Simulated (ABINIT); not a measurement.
# MgO (Fm-3m): changed settings of a GW run in ABINIT, part 2 of 2

A base run on MgO (Fm-3m), then changed inputs.

ABINIT 10.8.3.22 (patched build); PBEsol and many-body steps on it, plane waves. Known limits of the many-body steps: not at the basis limit; coarse k mesh.

So far. Step 3 (Base): The gap on the mesh goes from 4.79 eV to 7.21 eV, a correction of +2.42 eV. Step 6 (No symmetry in the self-energy): Against G0W0 in ABINIT (4×4×4 mesh, 19 bands, screening to 108.8 eV, Godby-Needs plasmon pole), the gap moves by −0.002 eV.

### 7. Smaller part of the screening matrix

Level of this step: G0W0 on PBEsol, plane waves, norm-conserving pseudopotentials (ABINIT).

run.abi reads:

```
acell 3*1.0 Angstrom
rprim 
  -0.000000000000 2.097001392700 2.097001392700
  2.097001392700 -0.000000000000 2.097001392700
  2.097001392700 2.097001392700 -0.000000000000
ntypat 2
znucl 12 8
natom 2
typat 1 2
xred 
  0.000000000000 0.000000000000 0.000000000000
  0.500000000000 0.500000000000 0.500000000000
pp_dirpath "pseudos"
pseudos "Mg.upf, O.upf"
ecut 38
ngkpt 4 4 4
nshiftk 1
shiftk 0 0 0
kptopt 1
chksymbreak 0
istwfk *1
occopt 1
irdwfk 1
optdriver 4
nband 19
gwcalctyp 0
ecutsigx 38
symsigma 1
nkptgw 1
kptgw 
  0.0000000000 0.0000000000 0.0000000000
bdgw 
  6 12
ecuteps 1
irdscr 1
ppmodel 1
indata_prefix "in"
outdata_prefix "out"
tmpdata_prefix "tmp"
```

Launch:

```console
$ abinit run.abi > log
```

The program printed:

```text
.Version 10.8.3.22 of ABINIT. v10.8.2 released Aug 2026.

 Symmetries : space group Fm -3 m (#225); Bravais cF (face-center cubic)
[... echo of the input left out ...]
== DATASET  1 ==================================================================
-   mpi_nproc: 1, omp_nthreads: -1 (-1 if OMP is not activated)

--- !DatasetInfo
iteration_state: {dtset: 1, }
dimensions: {natom: 2, nkpt: 8, mband: 19, nsppol: 1, nspinor: 1, nspden: 1, mpw: 1411, }
cutoff_energies: {ecut:  38.0, pawecutdg:  -1.0, }
electrons: {nelect:   1.60000000E+01, charge:   0.00000000E+00, occopt:   1.00000000E+00, tsmear:   1.00000000E-02, }

 SIGMA: Calculation of the GW corrections

 Based on a program developped by R.W. Godby, V. Olevano, G. Onida, and L. Reining.
 Incorporated in ABINIT by V. Olevano, G.-M. Rignanese, and M. Torrent.
.Using double precision arithmetic ; gwpc =  8

[... cell and pseudopotentials left out ...]
--------------------------------------------------------------------------------

 ==== K-mesh for the wavefunctions ====
 Number of points in the irreducible wedge :     8
[... list of points left out ...]
 Together with 48 symmetry operations and time-reversal symmetry
 yields    64 points in the full Brillouin Zone.

 ==== Q-mesh for screening function ====
 Number of points in the irreducible wedge :     8
[... list of points left out ...]
 Together with 48 symmetry operations and time-reversal symmetry
 yields    64 points in the full Brillouin Zone.

 vcoul_init : cutoff-mode = AUXILIARY_FUNCTION
 q-points for optical limit:   1
     1)      0.000010    0.000020    0.000030
 setmesh: FFT mesh size selected  =    32x   32x   32
          total number of points  =        32768

 Number of electrons calculated from density =   16.0000; Expected =   16.0000
[...]
number of q-points in BZ                           64
 number of frequencies for dSigma/dE                 9
 frequency step for dSigma/dE [eV]                0.25
 number of omega for Sigma on real axis              0
 max omega for Sigma on real axis  [eV]           0.00
 zcut for avoiding poles [eV]                     0.10

 EPSILON^-1 parameters (SCR file):
 dimension of the eps^-1 matrix on file             59
 dimension of the eps^-1 matrix used                 9
 number of plane-waves for wavefunctions          1411
 number of bands                                    19
 number of q-points in IBZ                           8
 number of frequencies                               2
 number of real frequencies                          1
 number of imag frequencies                          1

 matrix elements of self-energy operator (all in [eV])

 Perturbative Calculation

--- !SelfEnergy_ee
iteration_state: {dtset: 1, }
kpoint     : [   0.000,    0.000,    0.000, ]
spin       : 1
KS_gap     :    4.791
QP_gap     :    7.948
Delta_QP_KS:    3.157
data: !SigmaeeData |
     Band     E0 <VxcDFT>   SigX SigC(E0)      Z dSigC/dE  Sig(E)    E-E0       E
        6   4.726 -19.932 -25.529   3.640   0.854  -0.172 -21.602  -1.671   3.055
        7   4.726 -19.932 -25.529   3.640   0.854  -0.172 -21.602  -1.671   3.055
        8   4.726 -19.932 -25.529   3.640   0.854  -0.172 -21.602  -1.671   3.055
        9   9.517 -13.775  -8.863  -3.208   0.872  -0.147 -12.289   1.486  11.003
       10  20.587  -9.931  -3.721  -3.517   0.874  -0.144  -7.578   2.353  22.941
       11  20.587  -9.931  -3.721  -3.517   0.874  -0.144  -7.578   2.353  22.941
       12  20.587  -9.931  -3.721  -3.517   0.874  -0.144  -7.578   2.353  22.941

== END DATASET(S) ==============================================================
================================================================================

 -outvars: echo values of variables after computation  --------
           etotal      0.0000000000E+00
            nband          19
             nkpt           8
          spgroup         225
 [... the other variables as echoed above ...]

 Calculation completed.
```

It took 1.9 s on 1 MPI rank of Arm Neoverse V1, shared host; peak memory 0.11 GiB.

Numbers from this step:

```
G0W0 gap on the points computed              : 7.948 eV
starting gap on the mesh                     : 4.791 eV
k of the valence top                         : 0, 0, 0
k of the conduction bottom                   : 0, 0, 0
Z at the valence top                         : 0.854
Z at the conduction bottom                   : 0.872
least direct G0W0 gap on the computed points : 7.948 eV
```

### 8. A keyword of another program

Changes to run.abi since step 7:

```diff
@@ -33,5 +33,6 @@
   6 12
-ecuteps 1
+ecuteps 4
 irdscr 1
 ppmodel 1
+ecut_chi 100
 indata_prefix "in"
```

Launch:

```console
$ abinit run.abi > log
```

The program printed:

```text
.Version 10.8.3.22 of ABINIT. v10.8.2 released Aug 2026.

 Symmetries : space group Fm -3 m (#225); Bravais cF (face-center cubic)
================================================================================
 Values of the parameters that define the memory need of the present run
     intxc =       0    ionmov =       0      iscf =       7    lmnmax =       5
     lnmax =       5     mgfft =      32  mpssoang =       3    mqgrid =    3001
     natom =       2  nloc_mem =       1    nspden =       1   nspinor =       1
    nsppol =       1      nsym =      48    n1xccc =    2501    ntypat =       2
    occopt =       1   xclevel =       2
-    mband =          19        mffmem =           1         mkmem =           8
       mpw =        1411          nfft =       32768          nkpt =           8
================================================================================
  Rough estimation (10% accuracy) of disk space for files :
================================================================================

--------------------------------------------------------------------------------
------------- Echo of variables that govern the present computation ------------
--------------------------------------------------------------------------------
 -outvars: echo values of preprocessed input variables --------
            acell      1.8897261259E+00  1.8897261259E+00  1.8897261259E+00 Bohr

             bdgw           6      12
      chksymbreak           0
             ecut      3.80000000E+01 Hartree
          ecuteps      4.00000000E+00 Hartree
         ecutsigx      3.80000000E+01 Hartree
          ecutwfn      3.80000000E+01 Hartree
-          fftalg         112
           irdscr           1
           irdwfk           1

              ixc     -116133
              kpt      0.00000000E+00  0.00000000E+00  0.00000000E+00
                       2.50000000E-01  0.00000000E+00  0.00000000E+00
                       5.00000000E-01  0.00000000E+00  0.00000000E+00
                       2.50000000E-01  2.50000000E-01  0.00000000E+00
[...]
kptrlatt        4    0    0      0    4    0      0    0    4
          kptrlen      2.24167462E+01
P           mkmem           8
            natom           2
            nband          19
            ngfft          32      32      32
             nkpt           8
           nkptgw           1
           npweps          59
          npwsigx        1411
           npwwfn        1411
             nsym          48
           ntypat           2
              occ      2.000000  2.000000  2.000000  2.000000  2.000000  2.000000
                       2.000000  2.000000  0.000000  0.000000  0.000000  0.000000
                       0.000000  0.000000  0.000000  0.000000  0.000000  0.000000
                       0.000000
        optdriver           4
            rprim     -0.0000000000E+00  2.0970013927E+00  2.0970013927E+00
[...]
2.0970013927E+00  2.0970013927E+00 -0.0000000000E+00
          spgroup         225

             xred      0.0000000000E+00  0.0000000000E+00  0.0000000000E+00
                       5.0000000000E-01  5.0000000000E-01  5.0000000000E-01
            znucl       12.00000    8.00000

================================================================================

 chkinp: Checking input parameters for consistency.

--- !ERROR
message: |
    Found token: `ECUT_CHI` in the input file.
    This name is not one of the registered input variable names (see
    Action: check your input file. Perhaps you mistyped the input variable,
    or specified "img", although this was not permitted for this input variable.

--- from the log ---
Found token: `ECUT_CHI` in the input file.
    This name is not one of the registered input variable names (see
    Action: check your input file. Perhaps you mistyped the input variable,
    or specified "img", although this was not permitted for this input variable.
```

Wall time 0.18 s (1 MPI rank); peak memory 0.05 GiB.

The run stopped with an error after 0.18 s.

The program's words: Found token: `ECUT_CHI` in the input file. This name is not one of the registered input variable names (see Action: check your input file. Perhaps you mistyped the input variable, or specified "img", although this was not permitted for this input variable.

The fault put into this input: a keyword of another program.

### 9. Side by side

Times are wall times on 1 MPI rank of Arm Neoverse V1, shared host, good to a factor of about two. A run's time includes the screening step that it read.

| run | mesh | bands | screening cutoff (eV) | DFT gap (eV) | gap on the mesh (eV) | direct (eV) | ε∞ used | time |
| --- | --- | --- | --- | --- | --- | --- | --- | --- |
| base | 4×4×4 | 19 | 108.8 | 4.791 | 7.207 | 7.207 | 3.24 | 6.7 s |
| scissors in G | 4×4×4 | 19 | 108.8 | 4.791 | 7.308 | 7.308 | 3.24 | 6.7 s |
| exchange cutoff | 4×4×4 | 19 | 108.8 | 4.791 | 7.141 | 7.141 | 3.24 | 6.5 s |
| no symmetry in the self-energy | 4×4×4 | 19 | 108.8 | 4.791 | 7.205 | 7.205 | 3.24 | 10 s |
| smaller part of the screening matrix | 4×4×4 | 19 | 27.2 | 4.791 | 7.948 | 7.948 | 3.24 | 6.4 s |

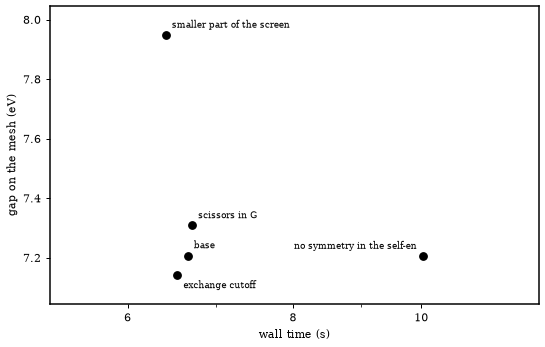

Result against wall time.

### 10. Summary of results

| Property | Result |
| --- | --- |
| base | 7.207 eV |
| scissors in G | 7.308 eV |
| exchange cutoff | 7.141 eV |
| no symmetry in the self-energy | 7.205 eV |
| smaller part of the screening matrix | 7.948 eV |
| known limits | not at the basis limit; coarse k mesh |

What this shows: Scissors in G: +0.101 eV against base (keys changed: mbpt_sciss). Exchange cutoff: −0.066 eV against base (keys changed: ecutsigx). No symmetry in the self-energy: −0.002 eV against base (keys changed: symsigma). Smaller part of the screening matrix: +0.741 eV against base (keys changed: ecuteps). Bands and cutoff are finite, so the gap is not at the basis limit. The miss can reach some tenths of an eV and take either sign; the mesh is an error of its own. In the G0W0 runs levels were corrected at 1 k point alone, so a gap called «on the mesh» is the least over those, and an edge elsewhere would be missed. The 4×4×4 mesh is coarse for this cell, which bears on the long-range parts of exchange and screening.

[Paths, hosts, dates, memory and timing lines, banners, echoed tables and standing remarks are left out of the program output.]

[Logs are printed without paths, hosts, clocks, repeated set-up lines and the standing remarks that a program may print on its own settings, such as how far it seeks lower states.]

[Runs of the session that timed out or met a known fault of the program may be left out.]

[Hosts, paths, dates, database ids (printed as entryN), source tags and the programs' standing remarks are cut or masked in the printed files.]

[G0W0 gaps are taken among the corrected bands and points alone; a level outside them can change the order at an edge.]

[Where the unnamed code stands beside ABINIT at settings called matched, ABINIT's density can come from a denser mesh and the files from another edition; pairs whose starting gaps differed by over 0.03 eV were left out, so agreement reads better than it is.]
